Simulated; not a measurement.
**C2H6F2GaN: a few dozen steps of dynamics**

Aim: follow C2H6F2GaN for 50 steps at constant energy (700 K) and see how far bonds stretch and how energy moves between motion and potential.

Method: r2SCAN/6-31G*; program: unnamed code, Gaussian basis.

### 1 Structure used throughout

The structure was relaxed beforehand with PBE0-D4 in a triple-zeta def2 set.

SMILES `C[N](C)[Ga]([F])[F]`, 12 atoms, charge 0, spin multiplicity 1.

Atoms are counted from 1 here; the program's logs count them from 0.

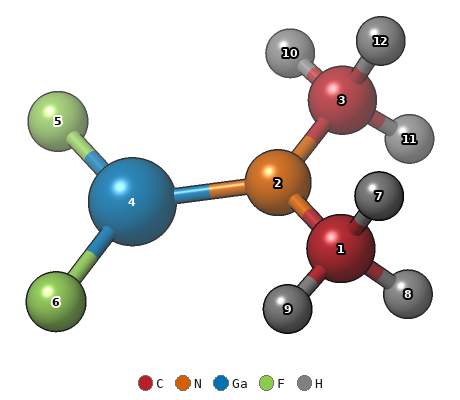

The structure; carbon red, nitrogen orange, gallium blue, fluorine green, hydrogen grey; atoms are numbered from 1 in the order of the file.

Geometry (Å):

```xyz
12
charge 0, multiplicity 1
C    -0.6449   -0.6642    1.0884
N    -0.0081    0.0232   -0.0087
C     1.1426   -0.6549   -0.5545
Ga   -0.5991    1.5880   -0.6427
F     0.1810    2.4039   -1.9688
F    -1.9907    2.3924    0.0274
H     0.0507   -0.8031    1.9270
H    -0.9980   -1.6584    0.7828
H    -1.5044   -0.1005    1.4550
H     1.5770   -0.0845   -1.3772
H     0.8734   -1.6486   -0.9372
H     1.9205   -0.7933    0.2085
```

### 2 The run

Contents of in.yaml:

```yaml
crystal:
  periodic: [false, false, false]
  atoms:
    - {symbol: C, position_ang: [-0.644881, -0.664240, 1.088444]}
    - {symbol: N, position_ang: [-0.008067, 0.023213, -0.008670]}
    - {symbol: C, position_ang: [1.142602, -0.654907, -0.554469]}
    - {symbol: Ga, position_ang: [-0.599072, 1.588025, -0.642744]}
    - {symbol: F, position_ang: [0.181027, 2.403912, -1.968847]}
    - {symbol: F, position_ang: [-1.990703, 2.392423, 0.027397]}
    - {symbol: H, position_ang: [0.050725, -0.803141, 1.927020]}
    - {symbol: H, position_ang: [-0.998030, -1.658357, 0.782798]}
    - {symbol: H, position_ang: [-1.504442, -0.100524, 1.455007]}
    - {symbol: H, position_ang: [1.576963, -0.084455, -1.377209]}
    - {symbol: H, position_ang: [0.873384, -1.648599, -0.937225]}
    - {symbol: H, position_ang: [1.920475, -0.793350, 0.208498]}
basis:
  gaussian: {orbitals: "6-31G*"}
hamiltonian: {xc: {name: r2SCAN}}
md: {timestep: 0.5 fs, n_steps: 50, ensemble: nve, temperature: 700, initial_velocities: maxwell_boltzmann, seed: 592}
```

On the command line:

```bash
$ dft run in.yaml --threads 4 --pin off --events-out ev --progress --plain --max-ram 10444MiB
```

Output:

```text
Functional definition: r2SCAN
  name "r2SCAN"
  cite "Furness, Kaplan, Ning, Perdew & Sun, J. Phys. Chem. Lett. 11, 8208 (2020) doi:10.1021/acs.jpclett.0c02405"
  cite "Furness, Kaplan, Ning, Perdew & Sun, J. Phys. Chem. Lett. 11, 9248 (2020) doi:10.1021/acs.jpclett.0c03077"
  parent r2scan
  parameter k0 = 0.174
  parameter k1 = 0.065
  parameter a1 = 4.9479
  exchange = r2scan_x(k0 = k0, k1 = k1, a1 = a1)
  correlation = r2scan_c
1426 factors; their error is unknown
mean field evaluation 1: about -61452.0649 eV, gradient 7.7e1 eV
mean field evaluation 2: about -61415.8399 eV, gradient 1.5e2 eV
mean field evaluation 4: about -61463.3700 eV, gradient 1.0e1 eV
mean field evaluation 8: about -61463.5563 eV, gradient 1.9e-1 eV
mean field evaluation 16: about -61463.4830 eV, gradient 2.6e-4 eV
mean field -61463.48299273 eV, -2258.7413385378 hartree, gradient 9.4e-6 eV, S^2 0.000000; 0 other end points of the search recorded, 0 dependent functions left out
the calculation of the forces begins
reference -61463.48301007 eV, -2258.7413391748 hartree; 37, 37 occupied and 85, 85 virtual orbitals, 1426 factors
md step     0: t =     0.00 fs  T =   700.0 K  F+E_penalty+E_count = -61463.48299273 eV  E_kin = 0.904820 eV  conserved = -61462.57817274 eV  (30 SCF iters)
these checks for a lower state are left out or cut short: starts, cluster_reference, orbital_swaps, neighbouring_geometries, increment
1426 factors; their error is unknown
mean field -61463.45951981 eV, -2258.7404759240 hartree, gradient 2.1e-5 eV, S^2 0.000000; 0 other end points of the search recorded, 0 dependent functions left out
the calculation of the forces begins
reference -61463.45953712 eV, -2258.7404765599 hartree; 37, 37 occupied and 85, 85 virtual orbitals, 1426 factors
md step     1: t =     0.50 fs  T =   682.1 K  F+E_penalty+E_count = -61463.45951981 eV  E_kin = 0.881672 eV  conserved = -61462.57784829 eV  (32 SCF iters)
these checks for a lower state are left out or cut short: starts, cluster_reference, orbital_swaps, neighbouring_geometries, increment
1426 factors; their error is unknown
mean field evaluation 32: about -61463.3968 eV, gradient 2.4e-3 eV
mean field -61463.39676520 eV, -2258.7381697346 hartree, gradient 2.1e-5 eV, S^2 0.000000; 0 other end points of the search recorded, 0 dependent functions left out
the calculation of the forces begins
reference -61463.39678248 eV, -2258.7381703695 hartree; 37, 37 occupied and 85, 85 virtual orbitals, 1426 factors
md step     2: t =     1.00 fs  T =   634.4 K  F+E_penalty+E_count = -61463.39676520 eV  E_kin = 0.819994 eV  conserved = -61462.57677153 eV  (32 SCF iters)
[... from here on, the SCF cycles and remarks between the steps are left out ...]
md step     3: t =     1.50 fs  T =   570.0 K  F+E_penalty+E_count = -61463.31199712 eV  E_kin = 0.736724 eV  conserved = -61462.57527318 eV  (32 SCF iters)
md step     4: t =     2.00 fs  T =   506.5 K  F+E_penalty+E_count = -61463.22869963 eV  E_kin = 0.654740 eV  conserved = -61462.57396008 eV  (32 SCF iters)
md step     5: t =     2.50 fs  T =   459.4 K  F+E_penalty+E_count = -61463.16727472 eV  E_kin = 0.593859 eV  conserved = -61462.57341593 eV  (32 SCF iters)
md step     6: t =     3.00 fs  T =   435.2 K  F+E_penalty+E_count = -61463.13630094 eV  E_kin = 0.562487 eV  conserved = -61462.57381382 eV  (32 SCF iters)
md step     7: t =     3.50 fs  T =   429.4 K  F+E_penalty+E_count = -61463.12990691 eV  E_kin = 0.555101 eV  conserved = -61462.57480578 eV  (32 SCF iters)
md step     8: t =     4.00 fs  T =   430.9 K  F+E_penalty+E_count = -61463.13281785 eV  E_kin = 0.557005 eV  conserved = -61462.57581242 eV  (32 SCF iters)
md step     9: t =     4.50 fs  T =   427.5 K  F+E_penalty+E_count = -61463.12901024 eV  E_kin = 0.552603 eV  conserved = -61462.57640698 eV  (32 SCF iters)
md step    10: t =     5.00 fs  T =   411.5 K  F+E_penalty+E_count = -61463.10841306 eV  E_kin = 0.531945 eV  conserved = -61462.57646806 eV  (32 SCF iters)
md step    11: t =     5.50 fs  T =   381.5 K  F+E_penalty+E_count = -61463.06918619 eV  E_kin = 0.493096 eV  conserved = -61462.57608993 eV  (32 SCF iters)
md step    12: t =     6.00 fs  T =   341.3 K  F+E_penalty+E_count = -61463.01660850 eV  E_kin = 0.441172 eV  conserved = -61462.57543632 eV  (32 SCF iters)
md step    13: t =     6.50 fs  T =   298.6 K  F+E_penalty+E_count = -61462.96064469 eV  E_kin = 0.385981 eV  conserved = -61462.57466407 eV  (32 SCF iters)
md step    14: t =     7.00 fs  T =   262.6 K  F+E_penalty+E_count = -61462.91338678 eV  E_kin = 0.339461 eV  conserved = -61462.57392583 eV  (32 SCF iters)
md step    15: t =     7.50 fs  T =   242.2 K  F+E_penalty+E_count = -61462.88647592 eV  E_kin = 0.313086 eV  conserved = -61462.57339005 eV  (32 SCF iters)
md step    16: t =     8.00 fs  T =   243.8 K  F+E_penalty+E_count = -61462.88832318 eV  E_kin = 0.315099 eV  conserved = -61462.57322414 eV  (32 SCF iters)
md step    17: t =     8.50 fs  T =   269.2 K  F+E_penalty+E_count = -61462.92146891 eV  E_kin = 0.347940 eV  conserved = -61462.57352876 eV  (32 SCF iters)
md step    18: t =     9.00 fs  T =   314.7 K  F+E_penalty+E_count = -61462.98106005 eV  E_kin = 0.406785 eV  conserved = -61462.57427462 eV  (52 SCF iters)
md step    19: t =     9.50 fs  T =   371.4 K  F+E_penalty+E_count = -61463.05535679 eV  E_kin = 0.480059 eV  conserved = -61462.57529745 eV  (32 SCF iters)
md step    20: t =    10.00 fs  T =   427.0 K  F+E_penalty+E_count = -61463.12833782 eV  E_kin = 0.551985 eV  conserved = -61462.57635246 eV  (32 SCF iters)
md step    21: t =    10.50 fs  T =   469.1 K  F+E_penalty+E_count = -61463.18359844 eV  E_kin = 0.606418 eV  conserved = -61462.57718034 eV  (32 SCF iters)
md step    22: t =    11.00 fs  T =   488.1 K  F+E_penalty+E_count = -61463.20852686 eV  E_kin = 0.630982 eV  conserved = -61462.57754510 eV  (32 SCF iters)
md step    23: t =    11.50 fs  T =   480.2 K  F+E_penalty+E_count = -61463.19803660 eV  E_kin = 0.620759 eV  conserved = -61462.57727777 eV  (32 SCF iters)
md step    24: t =    12.00 fs  T =   449.3 K  F+E_penalty+E_count = -61463.15707591 eV  E_kin = 0.580713 eV  conserved = -61462.57636291 eV  (32 SCF iters)
md step    25: t =    12.50 fs  T =   406.6 K  F+E_penalty+E_count = -61463.10056539 eV  E_kin = 0.525514 eV  conserved = -61462.57505090 eV  (32 SCF iters)
md step    26: t =    13.00 fs  T =   367.7 K  F+E_penalty+E_count = -61463.04920933 eV  E_kin = 0.475336 eV  conserved = -61462.57387310 eV  (32 SCF iters)
md step    27: t =    13.50 fs  T =   346.5 K  F+E_penalty+E_count = -61463.02129604 eV  E_kin = 0.447898 eV  conserved = -61462.57339770 eV  (32 SCF iters)
md step    28: t =    14.00 fs  T =   348.4 K  F+E_penalty+E_count = -61463.02421152 eV  E_kin = 0.450370 eV  conserved = -61462.57384201 eV  (32 SCF iters)
md step    29: t =    14.50 fs  T =   368.5 K  F+E_penalty+E_count = -61463.05122664 eV  E_kin = 0.476321 eV  conserved = -61462.57490548 eV  (32 SCF iters)
md step    30: t =    15.00 fs  T =   394.5 K  F+E_penalty+E_count = -61463.08590087 eV  E_kin = 0.509894 eV  conserved = -61462.57600681 eV  (32 SCF iters)
md step    31: t =    15.50 fs  T =   413.2 K  F+E_penalty+E_count = -61463.11076011 eV  E_kin = 0.534082 eV  conserved = -61462.57667793 eV  (32 SCF iters)
md step    32: t =    16.00 fs  T =   416.1 K  F+E_penalty+E_count = -61463.11460047 eV  E_kin = 0.537847 eV  conserved = -61462.57675368 eV  (32 SCF iters)
md step    33: t =    16.50 fs  T =   401.6 K  F+E_penalty+E_count = -61463.09538141 eV  E_kin = 0.519063 eV  conserved = -61462.57631872 eV  (32 SCF iters)
md step    34: t =    17.00 fs  T =   374.2 K  F+E_penalty+E_count = -61463.05921861 eV  E_kin = 0.483643 eV  conserved = -61462.57557533 eV  (32 SCF iters)
md step    35: t =    17.50 fs  T =   342.4 K  F+E_penalty+E_count = -61463.01735358 eV  E_kin = 0.442603 eV  conserved = -61462.57475096 eV  (32 SCF iters)
md step    36: t =    18.00 fs  T =   316.0 K  F+E_penalty+E_count = -61462.98253588 eV  E_kin = 0.408474 eV  conserved = -61462.57406191 eV  (32 SCF iters)
md step    37: t =    18.50 fs  T =   303.1 K  F+E_penalty+E_count = -61462.96552288 eV  E_kin = 0.391839 eV  conserved = -61462.57368396 eV  (32 SCF iters)
md step    38: t =    19.00 fs  T =   308.3 K  F+E_penalty+E_count = -61462.97224955 eV  E_kin = 0.398540 eV  conserved = -61462.57370945 eV  (32 SCF iters)
md step    39: t =    19.50 fs  T =   331.3 K  F+E_penalty+E_count = -61463.00233636 eV  E_kin = 0.428216 eV  conserved = -61462.57411986 eV  (32 SCF iters)
md step    40: t =    20.00 fs  T =   367.1 K  F+E_penalty+E_count = -61463.04935187 eV  E_kin = 0.474553 eV  conserved = -61462.57479885 eV  (32 SCF iters)
md step    41: t =    20.50 fs  T =   407.7 K  F+E_penalty+E_count = -61463.10261584 eV  E_kin = 0.527033 eV  conserved = -61462.57558262 eV  (32 SCF iters)
md step    42: t =    21.00 fs  T =   443.7 K  F+E_penalty+E_count = -61463.14980021 eV  E_kin = 0.573491 eV  conserved = -61462.57630936 eV  (32 SCF iters)
md step    43: t =    21.50 fs  T =   466.3 K  F+E_penalty+E_count = -61463.17957876 eV  E_kin = 0.602742 eV  conserved = -61462.57683712 eV  (32 SCF iters)
md step    44: t =    22.00 fs  T =   469.6 K  F+E_penalty+E_count = -61463.18399335 eV  E_kin = 0.606959 eV  conserved = -61462.57703389 eV  (32 SCF iters)
md step    45: t =    22.50 fs  T =   451.6 K  F+E_penalty+E_count = -61463.16058424 eV  E_kin = 0.583802 eV  conserved = -61462.57678221 eV  (32 SCF iters)
md step    46: t =    23.00 fs  T =   416.3 K  F+E_penalty+E_count = -61463.11411775 eV  E_kin = 0.538076 eV  conserved = -61462.57604167 eV  (32 SCF iters)
md step    47: t =    23.50 fs  T =   372.8 K  F+E_penalty+E_count = -61463.05690763 eV  E_kin = 0.481940 eV  conserved = -61462.57496794 eV  (32 SCF iters)
md step    48: t =    24.00 fs  T =   334.3 K  F+E_penalty+E_count = -61463.00607882 eV  E_kin = 0.432109 eV  conserved = -61462.57396937 eV  (32 SCF iters)
md step    49: t =    24.50 fs  T =   312.3 K  F+E_penalty+E_count = -61462.97720129 eV  E_kin = 0.403661 eV  conserved = -61462.57353982 eV  (32 SCF iters)
these checks for a lower state are left out or cut short: starts, cluster_reference, orbital_swaps, neighbouring_geometries, increment
1426 factors; their error is unknown
mean field -61462.97691513 eV, -2258.7227405288 hartree, gradient 2.4e-5 eV, S^2 0.000000; 0 other end points of the search recorded, 0 dependent functions left out
the calculation of the forces begins
reference -61462.97693246 eV, -2258.7227411657 hartree; 37, 37 occupied and 85, 85 virtual orbitals, 1426 factors
1426 factors; their error is unknown
mean field evaluation 416: about -61462.9767 eV, gradient 3.2e-1 eV
mean field -61462.97691513 eV, -2258.7227405288 hartree, gradient 2.4e-5 eV, S^2 0.000000; 1 other end points of the search recorded, 0 dependent functions left out
the calculation of the forces begins
reference -61462.97693246 eV, -2258.7227411657 hartree; 37, 37 occupied and 85, 85 virtual orbitals, 1426 factors
md step    50: t =    25.00 fs  T =   311.8 K  F+E_penalty+E_count = -61462.97691513 eV  E_kin = 0.402998 eV  conserved = -61462.57391748 eV  (52 SCF iters)
Total energy: -61462.97693246 eV, -2258.7227411657 hartree
Atom 0 at    -0.669949    -0.734978     1.058826 Å, force     1.484183     1.237523     0.857455 eV/Å
Atom 1 at     0.093101     0.023664     0.066121 Å, force    -1.856243     1.187824    -0.144685 eV/Å
Atom 2 at     1.150602    -0.583576    -0.654836 Å, force     0.217465     2.300380    -1.640865 eV/Å
Atom 3 at    -0.614176     1.551001    -0.602113 Å, force    -0.403005     0.700488    -0.104610 eV/Å
Atom 4 at     0.172719     2.357069    -1.941348 Å, force     0.072506    -0.173167     0.056752 eV/Å
Atom 5 at    -1.984027     2.551783    -0.085450 Å, force     0.582537    -0.725085    -0.002786 eV/Å
Atom 6 at    -0.105472    -0.613026     2.036184 Å, force    -0.612028    -0.879102    -0.619622 eV/Å
Atom 7 at    -0.810786    -1.789337     0.759619 Å, force    -0.164914     0.285019     0.222315 eV/Å
Atom 8 at    -1.586315    -0.159544     1.196553 Å, force    -0.515027    -0.601360     0.162588 eV/Å
Atom 9 at     1.330035    -0.040734    -1.632244 Å, force    -0.259334    -0.543058     0.806757 eV/Å
Atom 10 at     0.909299    -1.568424    -0.864664 Å, force    -0.263707    -2.476453    -0.576727 eV/Å
Atom 11 at     2.055387    -0.490459    -0.128826 Å, force     1.717568    -0.313008     0.983428 eV/Å
Dipole moment:     0.176103    -0.728101     0.270450 e Å
```

Run time: 50 s. Hardware: 4 threads of AMD EPYC 9R45, shared host.

### 3 The trajectory

One row in 4; energies are counted from the first frame:

```
time (fs)  T (K)  potential (meV)  conserved (meV)  C3–H11 (Å)
      0.0    700              0.0             0.00       1.098
      2.0    507            254.3             4.21       1.035
      4.0    431            350.2             2.36       1.065
      6.0    341            466.4             2.74       1.147
      8.0    244            594.7             4.95       1.184
     10.0    427            354.7             1.82       1.142
     12.0    449            325.9             1.81       1.061
     14.0    348            458.8             4.33       1.037
     16.0    416            368.4             1.42       1.104
     18.0    316            500.5             4.11       1.172
     20.0    367            433.6             3.37       1.171
     22.0    470            299.0             1.14       1.101
     24.0    334            476.9             4.20       1.035
```

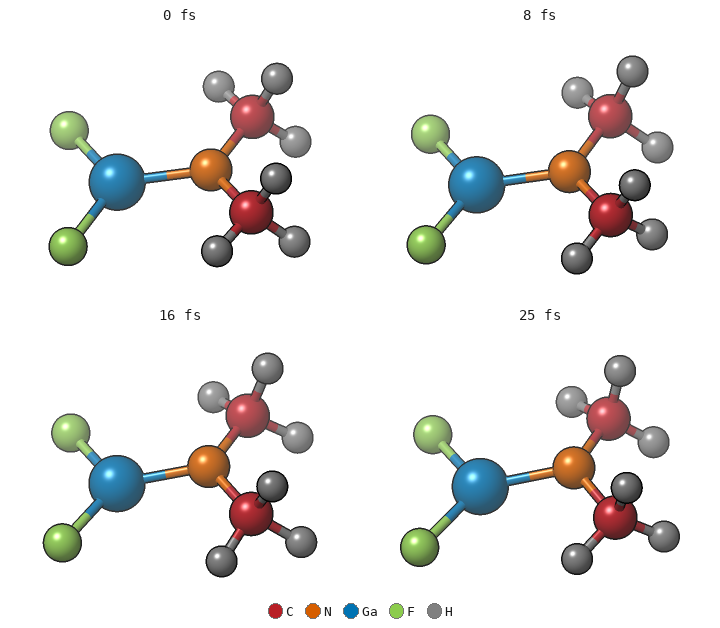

Four frames; sticks are those of the first frame.

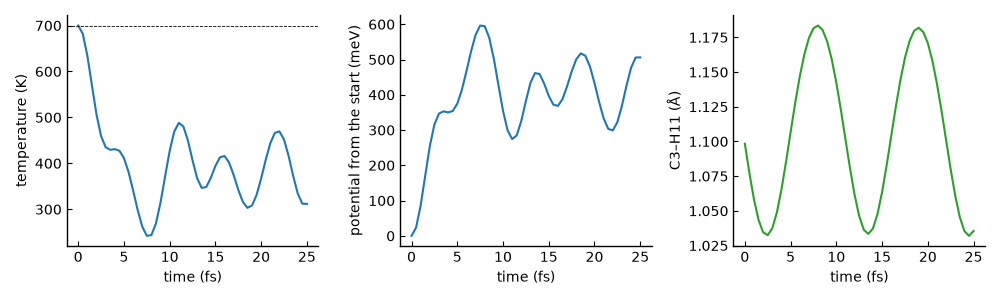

Temperature (the set value dashed), potential energy and the bond that swings most.

Positions (Å) and forces (eV/Å) at 25.0 fs:

```xyz
12

C    -0.670   -0.735    1.059    1.484    1.238    0.857
N     0.093    0.024    0.066   -1.856    1.188   -0.145
C     1.151   -0.584   -0.655    0.217    2.300   -1.641
Ga   -0.614    1.551   -0.602   -0.403    0.700   -0.105
F     0.173    2.357   -1.941    0.073   -0.173    0.057
F    -1.984    2.552   -0.085    0.583   -0.725   -0.003
H    -0.105   -0.613    2.036   -0.612   -0.879   -0.620
H    -0.811   -1.789    0.760   -0.165    0.285    0.222
H    -1.586   -0.160    1.197   -0.515   -0.601    0.163
H     1.330   -0.041   -1.632   -0.259   -0.543    0.807
H     0.909   -1.568   -0.865   -0.264   -2.476   -0.577
H     2.055   -0.490   -0.129    1.718   -0.313    0.983
```

### 4 Summary of results

```
                              quantity                          value
                                length             50 steps of 0.5 fs
     temperature, first and last frame                     700, 312 K
              temperature, second half  mean 377 K, from 303 to 470 K
                swing of the potential                        597 meV
largest change of the conserved energy                       4.95 meV
                       range of C3–H11               1.032 to 1.184 Å
```

From 700 K at the start the temperature swings between 242 and 700 K: with 12 atoms it has no steady value yet; starting near a minimum, about half of the kinetic energy flows into the potential. The conserved energy moves by 4.95 meV, 0.8 % of the potential's swing, so the step is short enough for this stretch. C3–H11 swings most, by 0.15 Å; no bond breaks. A run of 25 fs gives no averages.
